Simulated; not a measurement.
# The complex V_Mg-H in MgS (F-43m) at charge −1

One charge state (−1) of a complex in MgS (F-43m), run in a cell of 54 host atoms with 1 Mg taken out and 1 H put in.

Main program and level: unnamed code; plane-wave PAW DFT, PBEsol; relaxation and single points of a defect supercell at fixed charge in a uniform background.

## Step 1: The structure

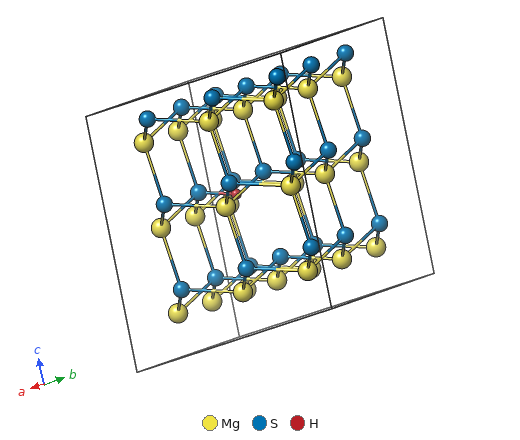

The cell as given, slightly off an axis (magnesium yellow, sulfur blue, hydrogen red).

The cell holds 54 atoms: 26 Mg, 27 S and 1 H. Its edges and angles: a = 11.989 Å, b = 11.989 Å, c = 11.989 Å, α = 60.0°, β = 60.0°, γ = 60.0°. It derives from MgS (space group F-43m). Nearest the centre at fractional (0.333, 0.667, 0.667): H54 at 0.95 Å, S18 at 2.45 Å, S35 at 2.45 Å, S34 at 2.45 Å, S30 at 2.45 Å, Mg23 at 4.00 Å, Mg31 at 4.00 Å, Mg13 at 4.00 Å. The cell carries charge −1.

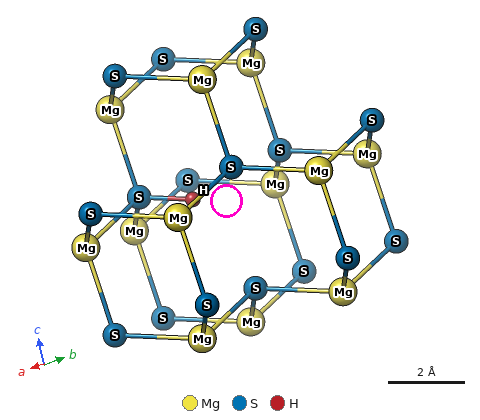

The atoms within 5 Å of the centre. A ring marks the centre wherever it is empty.

The host's dielectric constants go in as inputs: 4.14 for the electrons alone, 6.69 with the ions, computed on the host (DFPT, PBEsol).

The cell's shortest repeat is 12.0 Å.

## Step 2: Relaxation, PBEsol

Each atom starts 0.08 Å or so off its site in a random direction: a symmetric start keeps its symmetry, and would miss off-centre moves and Jahn–Teller distortions. Forces are taken at one point at (¼, ¼, ¼). The cell holds 1 electron more than the neutral one, with a uniform background that keeps it neutral on the whole.

File qm1.relax/input.yaml:

```yaml
crystal:
  lattice:
    - [0.0, 8.4772986, 8.4772986]
    - [8.4772986, 0.0, 8.4772986]
    - [8.4772986, 8.4772986, 0.0]
  atoms:
    - { symbol: Mg, position: [0.0, 0.0, 0.0] }
    - { symbol: S, position: [0.08333333, 0.08333333, 0.08333333] }
    - { symbol: Mg, position: [0.0, 0.0, 0.33333333] }
    - { symbol: S, position: [0.08333333, 0.08333333, 0.41666667] }
    - { symbol: Mg, position: [0.0, 0.0, 0.66666667] }
    - { symbol: S, position: [0.08333333, 0.08333333, 0.75] }
    - { symbol: Mg, position: [0.0, 0.33333333, 0.0] }
    - { symbol: S, position: [0.08333333, 0.41666667, 0.08333333] }
    - { symbol: Mg, position: [0.0, 0.33333333, 0.33333333] }
    - { symbol: S, position: [0.08333333, 0.41666667, 0.41666667] }
    - { symbol: Mg, position: [0.0, 0.33333333, 0.66666667] }
    - { symbol: S, position: [0.08333333, 0.41666667, 0.75] }
    - { symbol: Mg, position: [0.0, 0.66666667, 0.0] }
    - { symbol: S, position: [0.08333333, 0.75, 0.08333333] }
    - { symbol: Mg, position: [0.0, 0.66666667, 0.33333333] }
    - { symbol: S, position: [0.08333333, 0.75, 0.41666667] }
    - { symbol: Mg, position: [0.0, 0.66666667, 0.66666667] }
    - { symbol: S, position: [0.08333333, 0.75, 0.75] }
    - { symbol: Mg, position: [0.33333333, 0.0, 0.0] }
    - { symbol: S, position: [0.41666667, 0.08333333, 0.08333333] }
    - { symbol: Mg, position: [0.33333333, 0.0, 0.33333333] }
    - { symbol: S, position: [0.41666667, 0.08333333, 0.41666667] }
    - { symbol: Mg, position: [0.33333333, 0.0, 0.66666667] }
    - { symbol: S, position: [0.41666667, 0.08333333, 0.75] }
    - { symbol: Mg, position: [0.33333333, 0.33333333, 0.0] }
    - { symbol: S, position: [0.41666667, 0.41666667, 0.08333333] }
    - { symbol: Mg, position: [0.33333333, 0.33333333, 0.33333333] }
    - { symbol: S, position: [0.41666667, 0.41666667, 0.41666667] }
    - { symbol: Mg, position: [0.33333333, 0.33333333, 0.66666667] }
    - { symbol: S, position: [0.41666667, 0.41666667, 0.75] }
    - { symbol: Mg, position: [0.33333333, 0.66666667, 0.0] }
    - { symbol: S, position: [0.41666667, 0.75, 0.08333333] }
    - { symbol: Mg, position: [0.33333333, 0.66666667, 0.33333333] }
    - { symbol: S, position: [0.41666667, 0.75, 0.41666667] }
    - { symbol: S, position: [0.41666667, 0.75, 0.75] }
    - { symbol: Mg, position: [0.66666667, 0.0, 0.0] }
    - { symbol: S, position: [0.75, 0.08333333, 0.08333333] }
    - { symbol: Mg, position: [0.66666667, 0.0, 0.33333333] }
    - { symbol: S, position: [0.75, 0.08333333, 0.41666667] }
    - { symbol: Mg, position: [0.66666667, 0.0, 0.66666667] }
    - { symbol: S, position: [0.75, 0.08333333, 0.75] }
    - { symbol: Mg, position: [0.66666667, 0.33333333, 0.0] }
    - { symbol: S, position: [0.75, 0.41666667, 0.08333333] }
    - { symbol: Mg, position: [0.66666667, 0.33333333, 0.33333333] }
    - { symbol: S, position: [0.75, 0.41666667, 0.41666667] }
    - { symbol: Mg, position: [0.66666667, 0.33333333, 0.66666667] }
    - { symbol: S, position: [0.75, 0.41666667, 0.75] }
    - { symbol: Mg, position: [0.66666667, 0.66666667, 0.0] }
    - { symbol: S, position: [0.75, 0.75, 0.08333333] }
    - { symbol: Mg, position: [0.66666667, 0.66666667, 0.33333333] }
    - { symbol: S, position: [0.75, 0.75, 0.41666667] }
    - { symbol: Mg, position: [0.66666667, 0.66666667, 0.66666667] }
    - { symbol: S, position: [0.75, 0.75, 0.75] }
    - { symbol: H, position: [0.365588, 0.569904, 0.698921] }
  host:
    repeats: [3, 3, 3]
    atoms:
      - { symbol: Mg, position: [0.0, 0.0, 0.0] }
      - { symbol: S, position: [0.25, 0.25, 0.25] }
total_charge: -1
basis:
  ecutwfc: 420
  xc_grid: 2
hamiltonian:
  xc: pbesol
kpoints:
  mp_grid: { grid: [1, 1, 1], shift: [0.25, 0.25, 0.25] }
scf:
  occupations: { method: fixed }
  max_iter: 80
output:
  forces: true
  charged_corrections:
    epsilon: 4.14
    static_epsilon: 6.69
    defect_position: [0.333333, 0.666667, 0.666667]
relax:
  f_tol: 0.03
  max_steps: 80
  random_displacement: { amplitude: 0.08, seed: 1767 }
checkpoint:
  write: "../qm1.relax.run"
  compress: false
  write_wavefunctions: true
  write_every: 100000
```

Run with:

```
$ dft run input.yaml --threads 4 --pin off --max-ram 6594MiB --backend cpu --events-out ev --progress --plain --runs-dir out
```

Numbers of over 12 decimals in the logs are rounded to 6 here.

What it wrote:

```text
[... repeated set-up lines and file paths are left out, and long positions are rounded to six places ...]
Engine: dft, aarch64-unknown-linux-gnu
Pseudopotentials: kind: paw
Pseudopotential: Mg, paw, valence charge 10, recommended cutoff 420 eV (normal), Mg.paw
Pseudopotential: S, paw, valence charge 6, recommended cutoff 420 eV (normal), S.paw
Pseudopotential: H, paw, valence charge 1, recommended cutoff 420 eV (normal), H.paw
Functional definition: PBEsol
  exchange = pbesol_x
  correlation = pbesol_c
Crystal: 54 atoms, lattice volume = 1218.435 Å³
Basis set: ecut = 420 eV, 23589 PW (Γ), exchange–correlation on 162×162×162 points (8 copies of the dense FFT grid, shifted against one another)
Bands: 266, of which v1, the nominal top of the filled ones, is band 212 counted from 1 (211 counted from 0)
Symmetry: 1 space group operations
k-points: 1
Non-local potential: Mg, projectors of the file, l = 0: 3, l = 1: 2, l = 2: 1
Non-local potential: S, projectors of the file, l = 0: 2, l = 1: 2, l = 2: 2
Non-local potential: H, projectors of the file, l = 0: 2, l = 1: 1
PAW form: soft (Blöchl's): semilocal exchange-correlation on the pseudo side does not see the compensation charge
PAW frozen core: Mg, regenerated for the run's functional, and the local potential with it (the file was generated under x = pbe(κ = 0.804, μ = 0.219515), c = pbe(β = 0.066725))
PAW frozen core: S, regenerated for the run's functional, and the local potential with it (the file was generated under x = pbe(κ = 0.804, μ = 0.219515), c = pbe(β = 0.066725))
PAW one-centre angular grid: Mg, 110 points (default); XC on 64 Gauss nodes
PAW one-centre angular grid: S, 110 points (default); XC on 64 Gauss nodes
PAW one-centre angular grid: H, 110 points (default); XC on 64 Gauss nodes
Initial density: superposition of atomic densities (neutral atoms scaled as one to the charged cell's electrons: chi_scale 0, normalization atom), corrected by the library's trained network
Initial wavefunctions: pseudopotential atomic-orbital guess
Functional: x = pbesol(κ = 0.804, μ = 0.123457), c = pbesol(β = 0.046)
SCF iter   1: F=—  HF=-73685.883586 eV  |F-HF|=—  |Δ(HF+E_count)|=         —  Δρ=6.23e-3  dr2=3.90e-1  ethr=1.77e-3  ⟨swp⟩=5.0  Hψ=748  notcnv=0  defer=49
preconditioner: auto → Resta (q_TF=auto, 2.288 Å⁻¹)  ε∞=3.6  [insulator: Δε(μ)=2.614 eV  Ē_g=9.688 eV  n_scr=258 (ndim 8)  ℏωp=15.6 eV  f_vac=0.021  ε∞_Penn≈3.6]
SCF iter   2: F=—  HF=-73685.741463 eV  |F-HF|=—  |Δ(HF+E_count)|=   1.42e-1  Δρ=2.69e-3  dr2=9.75e-2  ethr=9.20e-5  ⟨swp⟩=2.0  Hψ=471  notcnv=0  defer=52
SCF iter   3: F=—  HF=-73685.708407 eV  |F-HF|=—  |Δ(HF+E_count)|=   3.31e-2  Δρ=5.54e-4  dr2=6.98e-3  ethr=2.30e-5  ⟨swp⟩=3.0  Hψ=431  notcnv=0  defer=52
SCF iter   4: F=—  HF=-73685.708057 eV  |F-HF|=—  |Δ(HF+E_count)|=   3.49e-4  Δρ=1.49e-4  dr2=4.52e-4  ethr=1.65e-6  ⟨swp⟩=2.0  Hψ=300  notcnv=0  defer=52
SCF iter   5: F=—  HF=-73685.708191 eV  |F-HF|=—  |Δ(HF+E_count)|=   1.34e-4  Δρ=5.16e-5  dr2=3.21e-5  ethr=1.07e-7  ⟨swp⟩=2.0  Hψ=323  notcnv=0  defer=52
SCF iter   6: F=-73685.708231 eV  HF=-73685.708231 eV  |F-HF|=1.80e-7  |Δ(HF+E_count)|=   4.02e-5  Δρ=1.36e-5  dr2=3.34e-6  ethr=5.31e-9  ⟨swp⟩=4.0  Hψ=779  notcnv=0
SCF 1 converged in 6 iterations: F = -73685.708231 eV  dr2 = 3.34e-6
  greatest PAW one-centre occupation: 1.000 electrons in one spin orbital (limit 2), on the Mg atom at site 37 (counted from 0), in its partial waves of l = 0
relax step   1: F+E_penalty+E_count = -73685.70823132 eV  Δ(F+E_penalty+E_count) = +0.000e0 eV  max|allowed force component| = 1.777e0 eV/Å  Δτ_max = 0.0000 Å  (6 SCF iters, dr2 threshold 2.25e-5 eV, accepted)
[... the SCF cycles and remarks between the steps are left out from here to the last step ...]
relax step   2: F+E_penalty+E_count = -73687.36835372 eV  Δ(F+E_penalty+E_count) = -1.660e0 eV  max|allowed force component| = 8.646e-1 eV/Å  Δτ_max = 0.1937 Å  (5 SCF iters, dr2 threshold 1.00e-4 eV, accepted)
relax step   3: F+E_penalty+E_count = -73687.66150376 eV  Δ(F+E_penalty+E_count) = -2.932e-1 eV  max|allowed force component| = 4.439e-1 eV/Å  Δτ_max = 0.1936 Å  (5 SCF iters, dr2 threshold 4.67e-5 eV, accepted)
relax step   4: F+E_penalty+E_count = -73687.68293904 eV  Δ(F+E_penalty+E_count) = -2.144e-2 eV  max|allowed force component| = 3.910e-2 eV/Å  Δτ_max = 0.0586 Å  (4 SCF iters, dr2 threshold 4.66e-5 eV, accepted)
relax step   5: F+E_penalty+E_count = -73687.68294223 eV  Δ(F+E_penalty+E_count) = -3.189e-6 eV  max|allowed force component| = 3.892e-2 eV/Å  Δτ_max = 0.0000 Å  (4 SCF iters, accepted)
SCF iter   1: F=—  HF=-73687.683751 eV  |F-HF|=—  |Δ(HF+E_count)|=         —  Δρ=3.82e-4  dr2=1.04e-3  ethr=3.01e-6  ⟨swp⟩=6.0  Hψ=596  notcnv=0  defer=52
SCF iter   2: F=—  HF=-73687.683674 eV  |F-HF|=—  |Δ(HF+E_count)|=   7.67e-5  Δρ=2.03e-4  dr2=2.84e-4  ethr=2.45e-7  ⟨swp⟩=2.0  Hψ=287  notcnv=0  defer=52
SCF iter   3: F=—  HF=-73687.683682 eV  |F-HF|=—  |Δ(HF+E_count)|=   7.63e-6  Δρ=2.48e-5  dr2=1.14e-5  ethr=6.71e-8  ⟨swp⟩=2.0  Hψ=427  notcnv=0  defer=50
SCF iter   4: F=—  HF=-73687.684332 eV  |F-HF|=—  |Δ(HF+E_count)|=   6.50e-4  Δρ=6.06e-6  dr2=9.65e-7  ethr=2.69e-9  ⟨swp⟩=2.0  Hψ=402  notcnv=0  defer=50
SCF iter   5: F=-73687.684332 eV  HF=-73687.684332 eV  |F-HF|=1.94e-8  |Δ(HF+E_count)|=   2.71e-7  Δρ=1.99e-6  dr2=9.15e-8  ethr=2.36e-11  ⟨swp⟩=4.0  Hψ=880  notcnv=0
SCF 6 converged in 5 iterations: F = -73687.684332 eV  dr2 = 9.15e-8
relax step   6: F+E_penalty+E_count = -73687.68433232 eV  Δ(F+E_penalty+E_count) = -1.390e-3 eV  max|allowed force component| = 1.581e-2 eV/Å  Δτ_max = 0.0120 Å  (5 SCF iters, accepted)
NSCF: frozen V_eff on 1 k-points
the band table was solved once a step of the walk had ended and its energy, with any forces and stress, was formed, with the checks that follow a solve (1205 applications of the Hamiltonian). They found nothing against the state; [...]
SCF converged after 5 iterations
Free energy (F): -73687.684332 eV
Harris-Foulkes:  -73687.684332 eV  (|F-HF|=1.94e-8)
Internal energy: -73687.684332 eV  (E = F + TS)
E sigma→0 (E₀):  -73687.684332 eV
Fermi energy:    3.763603 eV
--- Per-component energies (eV) ---
  E_band       = -9653.177563
  E_kinetic    = 4910.750932
  E_local      = -49652.722198  (includes V_loc(G=0)·N_el)
  E_nonlocal   = 3266.131171
  E_hartree    = 18010.841073
  E_xc         = -3377.260170
  E_vxc        = -3373.426189  (∫ρ·V_xc dr)
  E_paw        = -23084.326184  (= ΣΔE_a)
  E_vpaw       = -825.593994  (= ΣTr[D̂ρ^β])
  E_aug_tail   = -0.001141  (compensation charges beyond the density's cutoff)
  E_ewald      = -23764.300865
  E_core_change = 3.203050  (= ΣΔE_core)
  E_smearing   = -0.000000  (= −TS)
  E_closure    = 0.000000  (closes the sum)
  E_deformation_potential = -10.357346  (in the stress; not in F)
  Σ components = -73687.684332   (vs F -73687.684332, Δ=0.00e0)
--- Forces (eV/Å), atoms counted from 1 ---
  atom   1  Mg     0.00164926    -0.00177551    -0.00335153
  atom   2  S     -0.00098280    -0.00179375    -0.00204338
  [... 2 atoms left out ...]
  atom   5  Mg    -0.00070410    -0.00105422    -0.00668782
  [... 7 atoms left out ...]
  atom  13  Mg    -0.00241169    -0.00186202     0.00071583
  [... 4 atoms left out ...]
  atom  18  S     -0.00194808     0.00114206    -0.00268590
  [... 4 atoms left out ...]
  atom  23  Mg    -0.00076097     0.00245194    -0.00378496
  [... 6 atoms left out ...]
  atom  30  S      0.01581294    -0.00039933     0.00842039
  atom  31  Mg    -0.00169855    -0.00046564     0.00077965
  [... 2 atoms left out ...]
  atom  34  S     -0.00205326     0.00233009    -0.00048612
  atom  35  S     -0.00130859     0.00594738    -0.00451122
  [... 16 atoms left out ...]
  atom  52  Mg     0.00254024     0.00206773     0.00277619
  [... 1 atom left out ...]
  atom  54  H     -0.01379461     0.00845738    -0.01195540
  max |Σ_I F_I| component: 3.01e-5 eV/Å
--- Charged-cell corrections in eV (Makov–Payne, q = -1.000 e, ε = 6.690) ---
  F (periodic)     = -73687.684332  (uncorrected; the corrections below are reported, never added to it)
  E_corr1          = +0.291028  (monopole, q²α_M/2εL)
  F Makov-Payne    = -73687.393305  (F + E_corr1; no measured alignment; for a localised charge, not one spread in a band: unchecked)
  no potential alignment in this run, which stands beside a crystal: run the host's input off dft write-host-input, and read the two finished runs by dft place-levels (neither reads a slab, a wire or a sheet, whose cell leaves a vacuum)
--- Band table (eV) ---
  k-point 0: bands = ["-70.7438", "-70.7289", "-70.7283", "-70.6145", [... 258 left out ...] "10.4576", "10.5719", "10.5941", "10.6351"]
--- Relaxed structure (6 steps of the walk, 6 accepted, 0 SCFs on fresh bases) ---
  F+E_penalty+E_count = -73687.68433232 eV   max|allowed force component| = 1.581e-2 eV/Å
  atoms:
    - { symbol: Mg, position: [0.000485, 0.000683, -0.001920] }
    - { symbol: S, position: [0.082116, 0.086294, 0.082228] }
    [... 2 atoms left out ...]
    - { symbol: Mg, position: [0.005489, -0.010453, 0.668636] }
    [... 7 atoms left out ...]
    - { symbol: Mg, position: [0.000377, 0.673878, -0.008915] }
    [... 4 atoms left out ...]
    - { symbol: S, position: [0.089089, 0.746376, 0.748923] }
    [... 4 atoms left out ...]
    - { symbol: Mg, position: [0.335804, -0.010619, 0.668299] }
    [... 6 atoms left out ...]
    - { symbol: S, position: [0.421980, 0.403429, 0.754481] }
    - { symbol: Mg, position: [0.334307, 0.674078, -0.009871] }
    [... 2 atoms left out ...]
    - { symbol: S, position: [0.416101, 0.746676, 0.421930] }
    - { symbol: S, position: [0.414718, 0.745723, 0.747523] }
    [... 16 atoms left out ...]
    - { symbol: Mg, position: [0.657282, 0.673794, 0.667150] }
    [... 1 atom left out ...]
    - { symbol: H, position: [0.377238, 0.543622, 0.709608] }
```

Run time: 55 s. Hardware: 4 threads of Arm Neoverse V2, shared host; peak memory 2 GiB; 3.5 min of CPU time.

Step by step:

```
step  energy less that of the first step (eV)  largest force component (eV/Å)
   1                                   0.0000                          1.7771
   2                                  -1.6601                          0.8646
   3                                  -1.9533                          0.4439
   4                                  -1.9747                          0.0391
   5                                  -1.9747                          0.0389
   6                                  -1.9761                          0.0158
```

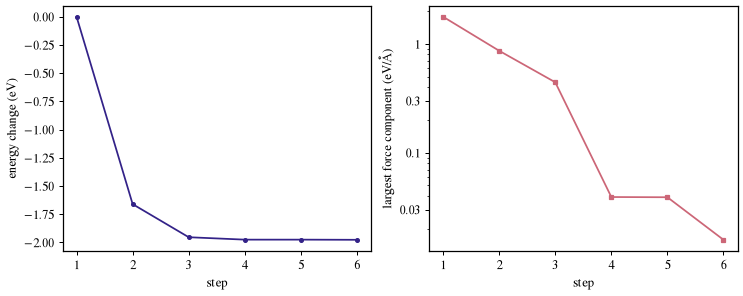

Energy and largest force along the relaxation.

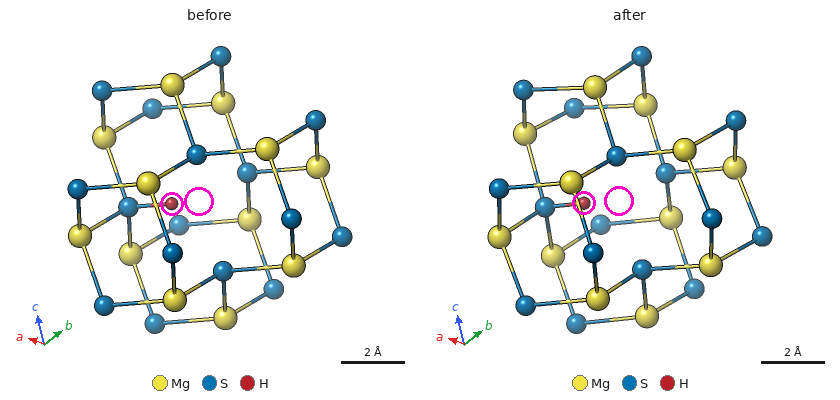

Before and after: the atoms that start within 5 Å of the centre. H54, which moves most, is ringed if it is among them. A ring with no atom in it marks the empty centre.

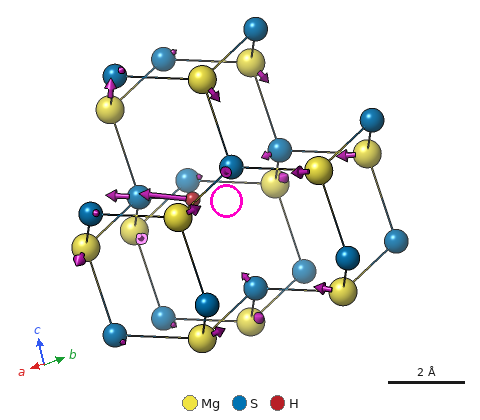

Displacements in the relaxation from the typed sites near the centre, exaggerated, the mean shift taken out; the longest in the cell stands for 0.27 Å. A ring marks the centre wherever it is empty.

The atoms that moved most (Å, from the sites as typed, ahead of the random displacement, the mean shift of all atoms taken out):

```
atom      dx      dy      dz  length
 H54  -0.136   0.196  -0.132   0.273
 S30  -0.078   0.090  -0.075   0.141
Mg46  -0.047   0.051   0.096   0.119
Mg23  -0.080   0.042  -0.077   0.119
Mg25   0.099   0.048  -0.043   0.118
 Mg5  -0.075   0.070  -0.050   0.115
Mg21  -0.053   0.068  -0.071   0.112
Mg29  -0.039  -0.096  -0.039   0.110
```

The largest force component ends at 0.0158 eV/Å, within the tolerance of 0.03 eV/Å. The energy fell by 1.98 eV, counted from the randomly displaced start.

Neighbours of the ideal centre at the end:

```
atom  distance (Å)
 H54         1.206
 S35         2.362
 S18         2.391
 S34         2.396
 S30         2.577
Mg23         3.894
 Mg5         3.901
Mg21         3.909
Mg31         3.929
Mg52         3.930
Mg13         3.941
Mg33         3.945
Mg17         3.946
Mg50         3.947
```

Neighbours of the added atoms: H54: S30 1.37, S35 2.95, S34 3.03 Å.

(Continued in part 2 of 2.)

[Logs are printed without paths, hosts, clocks, repeated set-up lines and the standing remarks that a program may print on its own settings, such as how far it seeks lower states.]

[Hosts, paths, dates, database ids (printed as entryN), source tags and the programs' standing remarks are cut or masked in the printed files.]

[A defect's name tells the site on which it was built; relaxed atoms can leave that site.]

[For some hosts the program warned that the k-mesh of the response run may be too coarse for force constants and the static dielectric constant; such warnings are not shown here.]
